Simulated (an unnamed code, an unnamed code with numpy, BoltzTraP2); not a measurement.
# Band extrema and thermoelectric coefficients of AlGaN2, part 3 of 3

Aim: where do the bands of AlGaN2 have their extrema, how heavy are electrons and holes, and what Seebeck coefficient follows?

unnamed code; DFT LDA, scalar-relativistic, plane waves, PAW.

So far, gap on the ground-state mesh (eV): step 2 (a first look on a coarse mesh) 2.86; step 3 (relaxing cell and atoms, k-mesh 8×8×6, smearing width 0.02 eV) 3.05; step 6 (k-mesh 8×8×6, smearing width 0.01 eV, other band count) 3.05.

### Step 8. The same bands in BoltzTraP2

BoltzTraP2 reads the same dense bands, as an independent check.

This step: DFT LDA, scalar-relativistic, plane waves, PAW; rigid bands, constant relaxation time (BoltzTraP2 26.3.1).

On the command line:

```console
> btp2 -vv -n 2 interpolate -m 5 -e -0.13 -E 0.13 boltztrap.boltztrap
> btp2 -vv -n 2 integrate interpolation.bt2 300:801:250
```

Numbers of over 12 decimals in the logs are rounded to 6 here.

Log:

```text
[... loader messages cut ...]
INFO    │ successfully loaded a VASP calculation
INFO    │ Fermi energy: 0.365473
INFO    │ Number of independent second-order linear response tensors: 2
INFO    │ Nvalence (before BANDANA) = 26.0
INFO    │ BANDANA output
INFO    │ 8 0.075879 0.236489 True
INFO    │ 9 0.153857 0.273436 True
INFO    │ 10 0.171649 0.301131 True
INFO    │ 11 0.186511 0.309342 True
INFO    │ 12 0.186511 0.309342 True
INFO    │ 13 0.421604 0.577253 True
INFO    │ 14 0.429190 0.590638 True
INFO    │ Nvalence (after BANDANA chops off low and high lying bands) = 10.0
INFO    │ there are 440 irreducible k points in the input
INFO    │ 2200 irreducible k points have been requested
INFO    │ 16 unique rotations
INFO    │ 35200 total k points in the sphere
INFO    │ 2563 irreducible k points have been generated
INFO    │ the interpolation took 0.66 s
INFO    │ about to save the results to <dir>
INFO    │ saving the results took 0.0889 s
INFO    │ successfully loaded a BT2 calculation
INFO    │ Fermi energy: 0.365473
INFO    │ sucessfully loaded interpolation.bt2
INFO    │ rebuilding the bands took 0.361 s
INFO    │ computing the DOS took 0.205 s
INFO    │ smoothing the DOS took 0.00058 s
INFO    │ Temperatures: [300. 550. 800.]
INFO    │ Fermi level from DFT: 0.365473
INFO    │ Refined Fermi level: 0.365564
INFO    │ Intrinsic chemical potential for each T: [0.36556393 0.36556393 0.36556393]
INFO    │ Chemical potentials: [0.0996267  0.10010159 0.10057648 0.10105136 0.10152625 0.10200114
INFO    │  ...
INFO    │ computing the FD moments took 0.293 s
INFO    │ trace output file: interpolation.trace
INFO    │ conductivity/seebeck output file: interpolation.condtens
INFO    │ Hall coefficient output file: interpolation.halltens
INFO    │ JSON output file: interpolation.btj
```

The job ended after 4.9 s (2 threads of Arm Neoverse V2, shared host; peak memory 0.43 GiB).

Resolved: 1.6 or more steps of the interpolation mesh to the thermal or Fermi wavevector, and some 400 points in the thermal shell; interpolated between the rows of .condtens and .halltens to the stated doping; y agrees with x. Transport, by row:

```csv
T (K),"doping (cm^-3, + holes)",mu - E_VBM (eV),S x (uV/K),S z (uV/K),sigma/tau x (1/(Ω m s)),sigma/tau z (1/(Ω m s)),kappa_e/tau x (W/(m K s)),kappa_e/tau z (W/(m K s)),"R_H xyz, B along z (cm³/C)",resolved by the mesh
300,-1.00e21,3.621,-32,-42.3,6.38e19,6.77e19,4.99e14,4.58e14,-0.00634,no
300,-3.00e20,3.398,-50.8,-53.1,2.19e19,1.93e19,1.71e14,1.53e14,-0.022,no
300,-1.00e20,3.275,-73.2,-74.3,8.80e18,6.16e18,6.94e13,5.57e13,-0.0647,no
300,-3.00e19,3.165,-97.1,-98.2,3.19e18,1.94e18,2.01e13,1.46e13,-0.201,no
300,-1.00e19,3.1,-153.3,-165.3,1.07e18,6.40e17,7.03e12,4.07e12,-0.621,no
300,-1.00e18,3.02,-338.7,-334.4,1.07e17,6.32e16,5.94e11,4.36e11,-6.38,no
300,1.00e18,0.1203,628,622.1,2.76e16,2.27e16,1.60e11,1.58e11,4.61,yes
300,1.00e19,0.06,429.7,425.3,2.77e17,2.26e17,1.62e12,1.59e12,0.462,yes
300,3.00e19,0.0299,335.3,334,8.37e17,6.76e17,4.99e12,4.77e12,0.155,yes
300,1.00e20,-0.0069,234.9,241.1,2.81e18,2.22e18,1.76e13,1.59e13,0.0478,yes
300,3.00e20,-0.049,158.9,170.5,8.06e18,6.53e18,5.53e13,4.67e13,0.0158,no
300,1.00e21,-0.1133,101.8,109.8,2.45e19,2.12e19,1.63e14,1.46e14,0.004,yes
550,-1.00e21,3.615,-49.8,-53.7,6.55e19,6.60e19,8.71e14,8.37e14,-0.00621,no
550,-3.00e20,3.388,-82.4,-94.3,2.26e19,2.00e19,3.00e14,2.61e14,-0.0212,no
550,-1.00e20,3.254,-114.1,-134.5,8.70e18,6.49e18,1.21e14,9.59e13,-0.0639,no
550,-3.00e19,3.142,-164.9,-183.7,2.94e18,1.94e18,3.84e13,2.91e13,-0.208,no
550,-1.00e19,3.065,-239.6,-256.5,1.02e18,6.44e17,1.26e13,9.23e12,-0.624,no
550,-1.00e18,2.943,-428.4,-442.9,1.03e17,6.41e16,1.22e12,9.01e11,-6.27,no
550,1.00e18,0.2718,725.6,735.7,2.55e16,2.17e16,2.89e11,2.61e11,4.38,yes
550,1.00e19,0.1623,527.7,537.9,2.55e17,2.17e17,2.90e12,2.62e12,0.438,yes
550,3.00e19,0.1093,433.9,444.3,7.65e17,6.50e17,8.72e12,7.84e12,0.146,yes
550,1.00e20,0.0492,332.9,343.9,2.53e18,2.16e18,2.91e13,2.59e13,0.0435,yes
550,3.00e20,-0.011,246.1,257.3,7.45e18,6.43e18,8.64e13,7.63e13,0.0142,yes
550,1.00e21,-0.092,163.1,172.1,2.36e19,2.12e19,2.76e14,2.45e14,0.0039,yes
800,-1.00e21,3.606,-70.1,-74.6,6.53e19,6.51e19,1.22e15,1.19e15,-0.0062,yes
800,-3.00e20,3.371,-113.9,-128.6,2.23e19,1.99e19,4.21e14,3.70e14,-0.0212,no
800,-1.00e20,3.225,-160.1,-184.1,8.36e18,6.55e18,1.65e14,1.36e14,-0.0641,no
800,-3.00e19,3.102,-228.4,-254.6,2.73e18,1.95e18,5.37e13,4.31e13,-0.212,yes
800,-1.00e19,3.01,-309.5,-335.5,9.39e17,6.49e17,1.81e13,1.45e13,-0.635,yes
800,-1.00e18,2.844,-501.2,-526.6,9.52e16,6.48e16,1.81e12,1.45e12,-6.35,yes
800,1.00e18,0.4436,788,795.9,2.40e16,2.12e16,3.86e11,3.31e11,4.07,yes
800,1.00e19,0.2846,589.9,597.8,2.40e17,2.12e17,3.89e12,3.33e12,0.406,yes
800,3.00e19,0.2083,495.7,503.6,7.19e17,6.37e17,1.17e13,9.99e12,0.135,yes
800,1.00e20,0.1232,393.4,401.1,2.39e18,2.12e18,3.89e13,3.32e13,0.0403,yes
800,3.00e20,0.0416,302.7,309.8,7.09e18,6.34e18,1.16e14,9.86e13,0.0132,yes
800,1.00e21,-0.0603,210.3,215,2.30e19,2.10e19,3.80e14,3.22e14,0.00378,yes
```

Where its mesh resolves the carriers it lies within 3 µV/K of the own sums, in the mean over directions.

### Step 9. Transport again, with the gap or the interpolation changed

Another number of star functions tests whether the interpolation has settled.

This step: DFT LDA, scalar-relativistic, plane waves, PAW (unnamed code with numpy post-processing).

This step gave:

- hole density-of-states mass at 300 K: 2.58 m_e, all valleys
- electron density-of-states mass at 300 K: 0.292 m_e, all valleys; rough where light

Mean of the diagonal. Table of Seebeck coefficient by n-type doping:

```csv
n-type doping (cm^-3),300 K (μV/K),600 K (μV/K),900 K (μV/K)
1.0e17,-532,-645,-734
1.0e18,-336,-448,-536
3.0e18,-245,-356,-443
1.0e19,-155,-260,-343
3.0e19,-92.6,-185,-261
1.0e20,-69.8,-132,-186
3.0e20,-48.7,-92.6,-131
1.0e21,-27.9,-54.6,-79.6
```

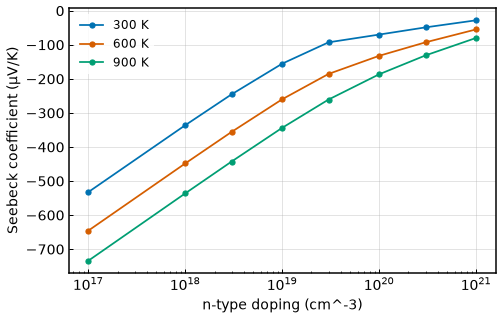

Seebeck coefficient, plotted against n-type doping.

Mean of the diagonal. Seebeck coefficient against p-type doping:

```csv
p-type doping (cm^-3),300 K (μV/K),600 K (μV/K),900 K (μV/K)
1.0e17,822,943,1008
1.0e18,624,744,810
3.0e18,530,650,715
1.0e19,427,546,611
3.0e19,334,452,517
1.0e20,238,351,414
3.0e20,164,263,322
1.0e21,104,177,227
```

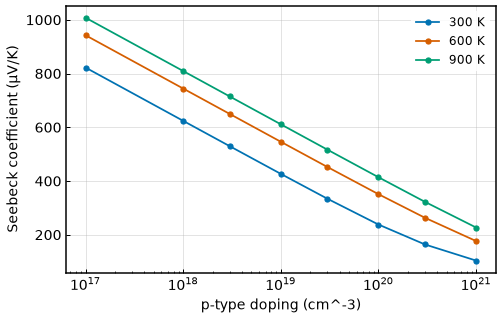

Seebeck coefficient, plotted against p-type doping.

Settings: bands on 18×18×14 points, 6271 star functions (12 a point), sums on 132×132×96; no shift of the gap.

For p-type 1e18 cm⁻³ at 900 K the Seebeck coefficient goes from 809 to 810 µV/K.

### Step 10. Summary of results

```
gap                                                      : 3.055 eV, direct
valence-band maximum                                     : Γ
conduction-band minimum                                  : Γ
electron masses (mₑ)                                     : 0.246, 0.246, 0.391
hole masses along [100], from the top branch down (mₑ)   : 9.27, 0.215
hole masses along [001], from the top branch down (mₑ)   : 1.1, 1.1
Seebeck coefficient at 300 K, p-type 1e19 cm⁻³ (x, y, z) : 426, 426, 427 µV/K
```

**Reading.** AlGaN2 has a direct gap of 3.05 eV at this level, from Γ to Γ, with conductivity masses of 0.28 mₑ (from the curvature) for electrons and 1.1 mₑ (thermal average) for holes. The conduction valley is anisotropic: its heaviest mass is 1.6 times its lightest. A second conduction valley lies only 0.206 eV higher and fills at high doping or temperature. The valence top is 2-fold degenerate, so holes have several branches whose masses depend on direction. At 1e20 cm⁻³ and 300 K the power factor over τ is larger for holes, by a factor of 3.7; equal relaxation times are assumed, which favours heavy bands. BoltzTraP2 and the finer own interpolation differ by 1 µV/K in the median over 5 shared points, 2 at most. Between 1e17 and 1e18 cm⁻³ the Seebeck coefficient of holes falls by 198 µV/K, the (k/e) ln 10 = 198 µV/K a decade of a non-degenerate gas. The order of the valleys is fragile: by their volume potentials in LDA the M valley drops below the Γ valley at a volume change of about -2.9 %. Semilocal functionals usually give gaps that are too small, and light masses that are too light along with them. Spin–orbit coupling is left out, which can shift and split bands of the heavier elements. Heavy hole masses rest on level differences of a few meV, which the changing plane-wave count disturbs at this cutoff; they can be off by a quarter.

[Launcher and loader lines and one remark on files are left out of these logs.]

[Logs are printed without paths, hosts, clocks, repeated set-up lines and the standing remarks that a program may print on its own settings, such as how far it seeks lower states.]

[Hosts, paths, dates, database ids (printed as entryN), source tags and the programs' standing remarks are cut or masked in the printed files.]
